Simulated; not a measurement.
# CH₇BFGeN: inputs that go wrong

3 inputs were typed for CH₇BFGeN. Each is run as it stands; the log then has to tell whether the result can be used.

Program: an electronic-structure code, Gaussian basis. Level of theory: the settings change from run to run. These are calculated values, not measurements.

## Step 1: The molecule

An earlier PBE0-D4 in a triple-zeta def2 set relaxation fixed the geometry.

SMILES `C[N]([GeH3])BF`, 12 atoms, charge 0, spin multiplicity 1.

Atoms are counted from 1 here; the program's logs count them from 0.

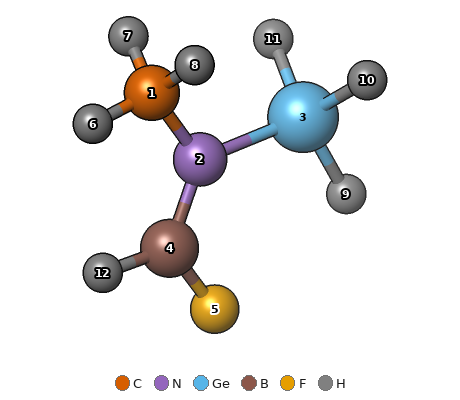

The structure; carbon orange, nitrogen purple, germanium blue, boron brown, fluorine amber, hydrogen grey; atoms are numbered from 1 in the order of the file.

## Step 2: Input 1

File in.yaml:

```yaml
crystal:
  periodic: [false, false, false]
  atoms:
    - {symbol: C, position_ang: [-1.909310, -0.504973, 1.900931]}
    - {symbol: N, position_ang: [-0.396258, 0.196292, -0.278989]}
    - {symbol: Ge, position_ang: [3.033226, -0.553665, -0.040249]}
    - {symbol: B, position_ang: [-1.499179, 1.348738, -2.373849]}
    - {symbol: F, position_ang: [-0.080914, 1.985714, -4.374634]}
    - {symbol: H, position_ang: [-3.881872, 0.007887, 1.584937]}
    - {symbol: H, position_ang: [-1.263967, 0.461497, 3.613647]}
    - {symbol: H, position_ang: [-1.827639, -2.542403, 2.256061]}
    - {symbol: H, position_ang: [4.376367, 0.292061, -2.449416]}
    - {symbol: H, position_ang: [3.260304, -3.423068, 0.371996]}
    - {symbol: H, position_ang: [4.053402, 0.827127, 2.306612]}
    - {symbol: H, position_ang: [-3.718462, 1.800478, -2.452798]}
basis:
  gaussian: {orbitals: def2-TZVPP}
magnetization: {spin_polarized: true, initial_magnetization: 2}
hamiltonian: {xc: {name: CAM-B3LYP}}
scf: {lower_state_search: light}
```

The run is started by

```bash
$ dft run in.yaml --threads 4 --pin off --events-out ev --progress --plain --max-ram 10444MiB
```

The program printed:

```text
Functional definition: CAM-B3LYP
  name "CAM-B3LYP"
  cite "Yanai, Tew & Handy, Chem. Phys. Lett. 393, 51 (2004) doi:10.1016/j.cplett.2004.06.011"
  cite "Iikura, Tsuneda, Yanai & Hirao, J. Chem. Phys. 115, 3540 (2001) doi:10.1063/1.1383587"
  cite "Becke, Phys. Rev. A 38, 3098 (1988) doi:10.1103/PhysRevA.38.3098"
  cite "Lee, Yang & Parr, Phys. Rev. B 37, 785 (1988) doi:10.1103/PhysRevB.37.785"
  cite "Vosko, Wilk & Nusair, Can. J. Phys. 58, 1200 (1980) doi:10.1139/p80-159"
  parameter alpha = 0.19
  parameter beta = 0.46
  parameter omega = 0.33/bohr
  parameter ac = 0.81
  # Exact exchange under (alpha + beta erf(omega r))/r, Becke's under what is left of 1/r.
  exchange = (1 - alpha - beta)*b88_x + beta*b88_x_sr(omega) + alpha*exact_x + beta*exact_x_lr(omega)
  correlation = (1 - ac)*vwn5_c + ac*lyp_c
1462 factors; their error is unknown
385 factors; integrals over basis functions are off by at most 3.6e-5 eV
mean field evaluation 1: about -62477.1493 eV, gradient 7.6e1 eV
mean field evaluation 2: about -61941.7210 eV, gradient 1.6e2 eV
mean field evaluation 4: about -62458.1127 eV, gradient 9.4e1 eV
mean field evaluation 8: about -62513.5015 eV, gradient 5.1e0 eV
mean field evaluation 16: about -62518.4899 eV, gradient 1.0e0 eV
mean field evaluation 32: about -62501.1108 eV, gradient 4.2e1 eV
mean field evaluation 64: about -62519.4537 eV, gradient 2.4e-6 eV
mean field evaluation 96: about -62515.7912 eV, gradient 8.0e0 eV
mean field evaluation 128: about -62519.4088 eV, gradient 4.2e-2 eV
mean field -62519.45374501 eV, -2297.5475479212 hartree, gradient 2.4e-6 eV, S^2 6.115718; 8 other end points of the search recorded, 0 dependent functions left out
reference -62519.45395988 eV, -2297.5475558176 hartree; 34, 32 occupied and 236, 238 virtual orbitals, 1462 factors
Total energy: -62519.45395988 eV, -2297.5475558176 hartree
```

Run time: 54 s. Hardware: 4 threads of Intel Xeon Platinum 8488C, shared host; peak memory 1.7 GiB.

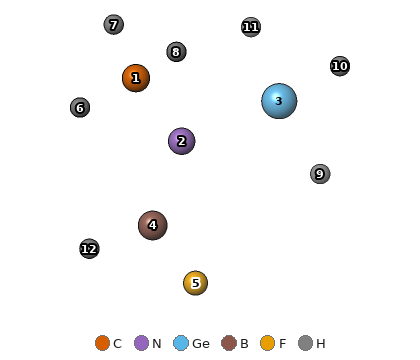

The geometry of this input.

What is wrong: It ended without an error, which proves nothing about the input. The coordinates are in bohr but typed as ångström. The shortest distance is 2.06 Å (C1–H6), against 1.09 Å in the relaxed molecule. It also asks for charge 0 and multiplicity 3, another species or state than the molecule above. Its energy is no property of the relaxed molecule. To mend it, take the coordinates from the file in ångström, and set charge and spin to those of the species named.

## Step 3: Input 2

File in.yaml:

```yaml
crystal:
  periodic: [false, false, false]
  atoms:
    - {symbol: C, position_ang: [-1.067460, -0.279820, 1.011344]}
    - {symbol: N, position_ang: [-0.243181, 0.146403, -0.196433]}
    - {symbol: Ge, position_ang: [1.617720, -0.279897, 0.023786]}
    - {symbol: B, position_ang: [-0.778424, 0.675282, -1.289571]}
    - {symbol: F, position_ang: [-0.042199, 1.061493, -2.359562]}
    - {symbol: H, position_ang: [-2.032349, 0.009339, 0.865680]}
    - {symbol: H, position_ang: [-0.640112, 0.270659, 1.920584]}
    - {symbol: H, position_ang: [-0.983562, -1.341723, 1.255622]}
    - {symbol: H, position_ang: [2.300092, 0.183727, -1.278425]}
    - {symbol: H, position_ang: [1.730026, -1.816647, 0.194128]}
    - {symbol: H, position_ang: [2.135332, 0.438768, 1.217308]}
    - {symbol: H, position_ang: [-1.993774, 0.896941, -1.332358]}
basis:
  gaussian: {orbitals: 6-31G}
total_charge: -1
magnetization: {spin_polarized: true, initial_magnetization: 1}
hamiltonian: {xc: {name: TPSS}}
output: {forces: true}
```

Launched as before.

The program printed:

```text
Error: YAML parse error: error: line 20 column 19: hamiltonian.xc: no functional is named "TPSS"; the names, which are not case-sensitive, are SVWN5, SPW92, PBE, PBE0, PBEsol, revPBE, revPBE0, RPBE, rPW86-PBE, HSE06, wPBEh, LC-wPBE, HISS, HF, BLYP, B3LYP, B3LYP5, BHLYP, CAM-B3LYP, r2SCAN, r2SCANh, r2SCAN0, r2SCAN50, B97, wB97, wB97X, wB97X-V, B97M-V, wB97M-V, B2PLYP, B2GP-PLYP, PBE0-DH, PBE-QIDH
  --> <input>:20:19
   |
18 | total_charge: -1
19 | magnetization: {spin_polarized: true, initial_magnetization: 1}
20 | hamiltonian: {xc: {name: TPSS}}
   |                   ^ hamiltonian.xc: no functional is named "TPSS"; the names, which are not case-sensitive, are SVWN5, SPW92, PBE, PBE0, PBEsol, revPBE, revPBE0, RPBE, rPW86-PBE, HSE06, wPBEh, LC-wPBE, HISS, HF, BLYP, B3LYP, B3LYP5, BHLYP, CAM-B3LYP, r2SCAN, r2SCANh, r2SCAN0, r2SCAN50, B97, wB97, wB97X, wB97X-V, B97M-V, wB97M-V, B2PLYP, B2GP-PLYP, PBE0-DH, PBE-QIDH
21 | output: {forces: true}
   |
```

It took 0.05 s on 4 threads of Intel Xeon Platinum 8488C, shared host.

**Diagnosis.** Refused before any calculation. The method's name isn't one that the program takes here. It also asks for charge -1 and multiplicity 2, another species or state than the molecule above. Its coordinates are also moved off the relaxed structure. To mend it, name a functional that the program knows, and set charge and spin to those of the species named.

## Step 4: Input 3

File in.yaml:

```yaml
crystal:
  periodic: [false, false, false]
  atoms:
    - {symbol: C, position_ang: [-1.111643, -0.040808, 0.930397]}
    - {symbol: N, position_ang: [-0.121699, 0.008491, -0.203962]}
    - {symbol: Ge, position_ang: [1.708192, -0.203366, -0.131707]}
    - {symbol: B, position_ang: [-0.736384, 0.749060, -1.193425]}
    - {symbol: F, position_ang: [0.010079, 0.941712, -2.216960]}
    - {symbol: H, position_ang: [-2.090021, 0.152233, 0.707442]}
    - {symbol: H, position_ang: [-0.598427, 0.192636, 1.931860]}
    - {symbol: H, position_ang: [-0.965181, -1.345077, 1.241502]}
    - {symbol: H, position_ang: [2.202479, -0.040766, -1.105277]}
    - {symbol: H, position_ang: [1.746517, -1.992031, 0.224018]}
    - {symbol: H, position_ang: [2.349782, 0.617927, 1.314119]}
    - {symbol: H, position_ang: [-1.987202, 0.939057, -1.309740]}
basis:
  gaussian: {orbitals: aug-cc-pVTZ, fitting: {mean_field: def2-universal-jkfit}}
hamiltonian: {xc: {name: CAM-B3LYP}, dispersion: d3bjatm}
relax: {f_tol: 0.001, max_steps: 3}
output: {forces: true}
```

The command is unchanged.

The program printed:

```text
Functional definition: CAM-B3LYP
  name "CAM-B3LYP"
  cite "Yanai, Tew & Handy, Chem. Phys. Lett. 393, 51 (2004) doi:10.1016/j.cplett.2004.06.011"
  cite "Iikura, Tsuneda, Yanai & Hirao, J. Chem. Phys. 115, 3540 (2001) doi:10.1063/1.1383587"
  cite "Becke, Phys. Rev. A 38, 3098 (1988) doi:10.1103/PhysRevA.38.3098"
  cite "Lee, Yang & Parr, Phys. Rev. B 37, 785 (1988) doi:10.1103/PhysRevB.37.785"
  cite "Vosko, Wilk & Nusair, Can. J. Phys. 58, 1200 (1980) doi:10.1139/p80-159"
  parameter alpha = 0.19
  parameter beta = 0.46
  parameter omega = 0.33/bohr
  parameter ac = 0.81
  # Exact exchange under (alpha + beta erf(omega r))/r, Becke's under what is left of 1/r.
  exchange = (1 - alpha - beta)*b88_x + beta*b88_x_sr(omega) + alpha*exact_x + beta*exact_x_lr(omega)
  correlation = (1 - ac)*vwn5_c + ac*lyp_c
696 factors; integrals over basis functions are off by at most 1.3e0 eV
696 factors; integrals over basis functions are off by at most 3.7e-3 eV
mean field evaluation 1: about -62545.3100 eV, gradient 6.6e1 eV
mean field evaluation 2: about -62539.2264 eV, gradient 8.4e1 eV
mean field evaluation 4: about -62553.4622 eV, gradient 5.7e0 eV
mean field evaluation 8: about -62553.5100 eV, gradient 5.6e-2 eV
mean field evaluation 16: about -62553.5100 eV, gradient 5.4e-5 eV
mean field -62553.51003978 eV, -2298.7990936700 hartree, gradient 5.4e-5 eV, S^2 0.000000; 0 other end points of the search recorded, 0 dependent functions left out
the calculation of the forces begins
reference -62553.51021749 eV, -2298.7991002007 hartree; 33, 33 occupied and 371, 371 virtual orbitals, 696 factors
relax step   1: F+E_penalty+E_count = -62553.71348080 eV  Δ(F+E_penalty+E_count) = +0.000e0 eV  max|allowed force component| = 2.072e1 eV/Å  Δτ_max = 0.0000 Å  (30 SCF iters, accepted)
these checks for a lower state are left out or cut short: starts, cluster_reference, orbital_swaps, neighbouring_geometries, increment
696 factors; integrals over basis functions are off by at most 1.1e0 eV
696 factors; integrals over basis functions are off by at most 3.4e-3 eV
mean field -62558.64272437 eV, -2298.9877163495 hartree, gradient 1.6e-5 eV, S^2 0.000000; 0 other end points of the search recorded, 0 dependent functions left out
the calculation of the forces begins
reference -62558.64289268 eV, -2298.9877225347 hartree; 33, 33 occupied and 371, 371 virtual orbitals, 696 factors
relax step   2: F+E_penalty+E_count = -62558.83909822 eV  Δ(F+E_penalty+E_count) = -5.126e0 eV  max|allowed force component| = 5.262e0 eV/Å  Δτ_max = 0.1976 Å  (37 SCF iters, accepted)
these checks for a lower state are left out or cut short: starts, cluster_reference, orbital_swaps, neighbouring_geometries, increment
696 factors; integrals over basis functions are off by at most 1.1e0 eV
696 factors; integrals over basis functions are off by at most 3.4e-3 eV
mean field evaluation 32: about -62559.2657 eV, gradient 1.5e-5 eV
mean field -62559.26573179 eV, -2299.0106114498 hartree, gradient 1.5e-5 eV, S^2 0.000000; 0 other end points of the search recorded, 0 dependent functions left out
the calculation of the forces begins
reference -62559.26589860 eV, -2299.0106175802 hartree; 33, 33 occupied and 371, 371 virtual orbitals, 696 factors
relax step   3: F+E_penalty+E_count = -62559.46263618 eV  Δ(F+E_penalty+E_count) = -6.235e-1 eV  max|allowed force component| = 1.742e0 eV/Å  Δτ_max = 0.1927 Å  (38 SCF iters, accepted)
Error: geometry relaxation did not converge after 3 steps: max|allowed force component| = 1.74e0 eV/Å (threshold 1.0e-3). Raise `relax.max_steps` over both its present limit and 3, loosen `relax.f_tol`, or start from a geometry closer to equilibrium. Where this run's directory can be resumed (`checkpoint.write`), a resume goes on for up to `relax.max_steps` more
```

Wall time 27 s (4 threads of Intel Xeon Platinum 8488C, shared host); peak memory 1.8 GiB.

What is wrong: The run did not converge. The relaxation is allowed too few steps for its threshold. The start was also shaken off the relaxed geometry, so there is far to go. Cure: raise relax.max_steps.

## Step 5: How the tries ended

| input | level | ended | cause | time |
| --- | --- | --- | --- | --- |
| 1 | CAM-B3LYP/def2-TZVPP | converged | the coordinates are in bohr but typed as ångström | 54 s |
| 2 | TPSS/6-31G | refused | the method's name isn't one that the program takes here | 0.05 s |
| 3 | CAM-B3LYP/aug-cc-pVTZ | not converged | the relaxation is allowed too few steps for its threshold | 27 s |

In words: 1 converged, 1 refused, 1 not converged. A refusal costs next to no computing time. The dangerous case is the input that converges on a wrong geometry, charge, spin, basis or grid: often only a look at the input shows it.
